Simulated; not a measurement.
## Run report: BaTiO3, single-point calculation

BaTiO3 (5 atoms in the cell), computed with DFT PBE, scalar-relativistic, plane waves, PAW, no spin polarisation.

The structure derives from an entry of the Crystallography Open Database. It belongs to a series of runs on one base structure; here: all atoms moved at random, sigma 0.02 A a component, cell strained at random, sigma 0.01. Figures and captions count atoms from 1; the log counts them from 0 in places.

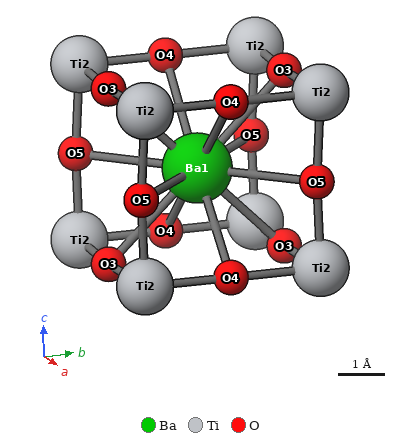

*The input geometry (ball-and-stick view of the cell of the calculation, seen slightly off an axis; atoms are numbered from 1 in the order of the input). An atom can appear more than once, as a periodic image.*

Input file:
```yaml
crystal:
  lattice:
    - [4.024256621, 0.0209945771, -0.0051142958]
    - [0.0209945771, 4.0807147213, 0.01070805]
    - [-0.0051142958, 0.01070805, 3.9728252744]
  atoms:
    - { symbol: Ba, position: [0.4972032878, 0.4989885325, 0.4940934266] }
    - { symbol: Ti, position: [0.0028880602, 0.0127278394, 0.0050299167] }
    - { symbol: O, position: [0.4974085831, -0.0062614358, -0.0014257746] }
    - { symbol: O, position: [0.0038266658, 0.5017131102, 0.0044265871] }
    - { symbol: O, position: [-0.0013265968, -0.0071680463, 0.4978758442] }
basis:
  ecutwfc: 420
kpoints:
  mp_grid: { grid: [6, 6, 6] }
hamiltonian:
  xc: pbe
scf:
  occupations: { method: gaussian, width: 0.05 }
output:
  forces: true
  stress: true
  eigenvalues: true
```

Launched with:
```bash
dft run input.yaml --threads 2 --pin off --max-ram 5120MiB --backend cpu --events-out ev --progress --plain --runs-dir out
```

The program's output:
```
Engine: dft, aarch64-unknown-linux-gnu
Pseudopotentials: kind: paw
Pseudopotential: Ba, paw, valence charge 10, recommended cutoff 420 eV (normal), Ba.paw
Pseudopotential: Ti, paw, valence charge 12, recommended cutoff 420 eV (normal), Ti.paw
Pseudopotential: O, paw, valence charge 6, recommended cutoff 420 eV (normal), O.paw
Functional definition: PBE
  parameter kappa = 0.804
  parameter beta = 0.06672455060314922
  exchange = pbe_x(kappa = kappa, mu = beta*pi^2/3)
  correlation = pbe_c(beta = beta)
Crystal: 5 atoms, lattice volume = 65.239 Å³
Basis set: ecut = 420 eV, 1293 PW (Γ), exchange–correlation on 54×60×54 points (8 copies of the dense FFT grid, shifted against one another)
Bands: 25, of which v1, the nominal top of the filled ones, is band 20 counted from 1 (19 counted from 0)
Symmetry: 1 space group operations
Space group: P1 (ITA 1), of the structure as read, at distance tolerance 4.0e-5 Å
k-points: 112 of 216 (time reversal used)
Non-local potential: Ba, projectors of the file, l = 0: 3, l = 1: 2, l = 2: 2, l = 3: 2
Non-local potential: Ti, projectors of the file, l = 0: 3, l = 1: 2, l = 2: 3, l = 3: 1
Non-local potential: O, projectors of the file, l = 0: 2, l = 1: 2, l = 2: 1
PAW form: soft (Blöchl's): semilocal exchange-correlation on the pseudo side does not see the compensation charge
PAW one-centre angular grid: Ba, 194 points (default); XC on 64 Gauss nodes
PAW one-centre angular grid: Ti, 590 points (default); XC on 64 Gauss nodes
PAW one-centre angular grid: O, 110 points (default); XC on 64 Gauss nodes
Initial density: superposition of atomic densities (neutral atoms: chi_scale 0, normalization atom), corrected by the library's trained network
Initial wavefunctions: pseudopotential atomic-orbital guess
Functional: x = pbe(κ = 0.804, μ = 0.2195149727645171), c = pbe(β = 0.06672455060314922)
SCF iter   1: F=—  HF=-10159.536001 eV  |F-HF|=—  |Δ(HF+E_count)|=         —  Δρ=1.58e-3  dr2=1.02e-3  ethr=1.77e-3  ⟨swp⟩=6.1  Hψ=13944  notcnv=0
preconditioner: auto → Resta (q_TF=auto, 2.515 Å⁻¹)  ε∞=5.9  [insulator: Δε(μ)=1.740 eV  Ē_g=11.727 eV  σ=0.050 eV  W_gap=1.00  n_scr=18 (ndim 8)  ℏωp=26.0 eV  f_vac=0.000  D(μ)=0.00/eV (n_scr^D=0)  ε∞_Penn≈5.9]
SCF iter   2: F=—  HF=-10159.536279 eV  |F-HF|=—  |Δ(HF+E_count)|=   2.78e-4  Δρ=7.62e-4  dr2=2.53e-4  ethr=2.55e-6  ⟨swp⟩=2.0  Hψ=5619  notcnv=0
SCF iter   3: F=—  HF=-10159.536414 eV  |F-HF|=—  |Δ(HF+E_count)|=   1.35e-4  Δρ=1.11e-4  dr2=1.39e-5  ethr=6.32e-7  ⟨swp⟩=2.9  Hψ=4289  notcnv=0
SCF iter   4: F=—  HF=-10159.536852 eV  |F-HF|=—  |Δ(HF+E_count)|=   4.38e-4  Δρ=4.08e-5  dr2=6.09e-7  ethr=3.48e-8  ⟨swp⟩=2.0  Hψ=4785  notcnv=0
iter 5 did not close the SCF: its close was put off for the readings that it lacked (scf_convergence_deferred on its scf_iter line)
SCF iter   5: F=-10159.536853 eV  HF=-10159.536853 eV  |F-HF|=4.09e-8  |Δ(HF+E_count)|=   1.69e-7  Δρ=1.07e-5  dr2=6.20e-8  ethr=1.52e-9  ⟨swp⟩=2.1  Hψ=4894  notcnv=0
SCF iter   6: F=-10159.536853 eV  HF=-10159.536853 eV  |F-HF|=6.73e-11  |Δ(HF+E_count)|=   8.48e-9  Δρ=3.36e-6  dr2=4.26e-9  ethr=1.55e-10  ⟨swp⟩=7.4  Hψ=13055  notcnv=0
SCF 1 converged in 6 iterations: F = -10159.536853 eV  dr2 = 4.26e-9
  greatest PAW one-centre occupation: 0.999 electrons in one spin orbital (limit 2), on the Ti atom at site 1 (counted from 0), in its partial waves of l = 0
```

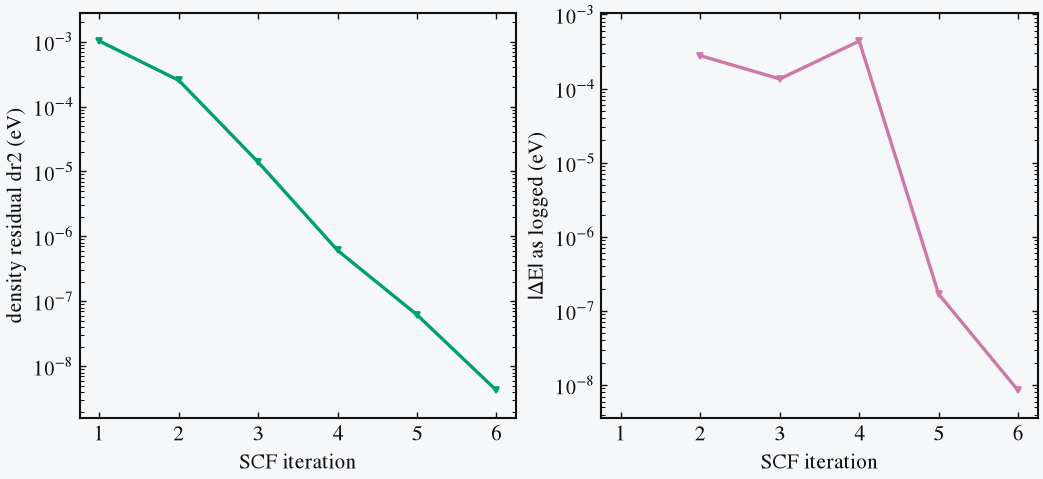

*Convergence of the self-consistent field: density residual dr2 and size of the energy change against the SCF iteration.*

The residual falls at every step.

```
SCF converged after 6 iterations
Free energy (F): -10159.536853 eV
Harris-Foulkes:  -10159.536853 eV  (|F-HF|=6.73e-11)
Internal energy: -10159.536853 eV  (E = F + TS)
E sigma→0 (E₀):  -10159.536853 eV
Fermi energy:    10.979681 eV
--- Per-component energies (eV) ---
  E_band       = -150.064360
  E_kinetic    = 968.120974
  E_local      = -2116.046205  (includes V_loc(G=0)·N_el)
  E_nonlocal   = 203.349596
  E_hartree    = 824.255877
  E_xc         = -491.012887
  E_vxc        = -545.516255  (∫ρ·V_xc dr)
  E_paw        = -6744.203398  (= ΣΔE_a)
  E_vpaw       = -308.493099  (= ΣTr[D̂ρ^β])
  E_aug_tail   = 0.007431  (compensation charges beyond the density's cutoff)
  E_ewald      = -2804.008241
  E_smearing   = -0.000000  (= −TS)
  E_closure    = 0.000000  (closes the sum)
  Σ components = -10159.536853   (vs F -10159.536853, Δ=0.00e0)
--- Forces (eV/Å), atoms counted from 1 ---
  atom   1  Ba     0.09345432     0.17403290     0.19052457
  atom   2  Ti     0.07452086     0.00825295    -0.00530032
  atom   3  O     -0.01173476     0.22292253    -0.01884886
  atom   4  O     -0.12417176    -0.62964489    -0.12943133
  atom   5  O     -0.03207107     0.22442356    -0.03695011
  max |Σ_I F_I| component: 1.30e-5 eV/Å
--- Stress (GPa, compression-positive) ---
       -0.530178      -1.156248       0.362508
       -1.156248      -2.762080      -0.532927
        0.362508      -0.532927       1.835133
  P = ⅓ Tr σ = -0.4857 GPa (-4.857 kbar)
--- Band table (eV; the first three rows and the last of 112) ---
  k-point 0: bands = ["-46.5386", "-22.7594", "-22.7532", "-22.7452", "-14.6195", "-6.7573", "-6.1067", "-6.0188", "0.1449", "0.1956", "0.2382", "7.7466", "7.7895", "7.8167", "8.9115", "8.9727", "9.0122", "9.8644", "9.8966", "9.9295", "11.8584", "11.9071", "11.9459", "13.8816", "14.0361"]
  k-point 1: bands = ["-46.5384", "-22.7727", "-22.7533", "-22.7447", "-14.5897", "-6.7408", "-6.0997", "-6.0141", "0.1878", "0.2391", "0.3216", "7.3328", "7.6880", "7.7386", "8.6206", "8.6623", "8.7944", "9.3272", "9.6927", "9.7548", "11.9223", "12.3852", "12.4139", "13.8890", "14.6970"]
  k-point 2: bands = ["-46.5379", "-22.8002", "-22.7523", "-22.7436", "-14.5290", "-6.8208", "-6.0013", "-5.9563", "0.2773", "0.3302", "0.4845", "6.4403", "7.4824", "7.5433", "8.2340", "8.2655", "8.4179", "8.5413", "9.4052", "9.4986", "11.9917", "13.2261", "13.2464", "13.8902", "15.5889"]
  k-point 111: bands = ["-46.5363", "-22.8091", "-22.7937", "-22.7814", "-14.3732", "-5.8942", "-5.8525", "-5.8210", "-0.5328", "-0.4860", "-0.4380", "5.6466", "6.2460", "6.4383", "7.5911", "7.7183", "7.8451", "10.0238", "10.0524", "10.1010", "14.0991", "14.1607", "14.2254", "16.7432", "16.7743"]
```

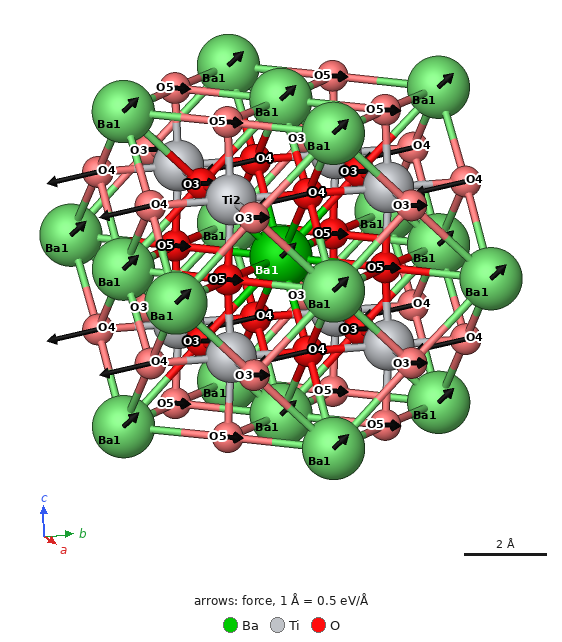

*Forces on the atoms as black arrows (ball-and-stick view of the cell of the calculation, seen slightly off an axis; neighbours outside the cell are drawn fainter; atoms are numbered from 1 in the order of the input).*

The largest act on O4 (0.65 eV/Å); Ba1 (0.27 eV/Å); O5 (0.23 eV/Å); O3 (0.22 eV/Å). The geometry is not a stationary point of this energy.

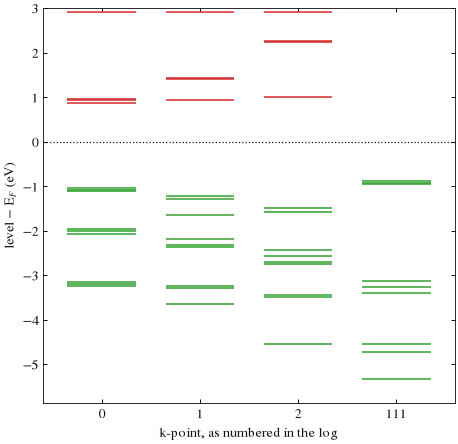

*Kohn–Sham levels near the Fermi level (dotted) at the few k-points that the log prints; levels within 0.02 eV of each other stand side by side.*

Among these points the highest filled and lowest empty levels are 1.76 eV apart, which is the gap on the mesh.

Results in brief:

| quantity | value |
| --- | --- |
| outcome | converged |
| space group (tolerance 0.01 Å) | P1 (1) |
| electrons treated | 40 |
| free energy | −10159.5369 eV |
| Fermi energy | 10.980 eV |
| gap on the k-point mesh | 1.76 eV |
| pressure | −0.49 GPa |
| largest force (length of the vector) | 0.655 eV/Å |
| hardware | 2 threads of Arm Neoverse V2, 24 GiB of memory available, shared host |
| wall time | 7.7 s (CPU time 15 s) |
| peak memory | 0.41 GiB |
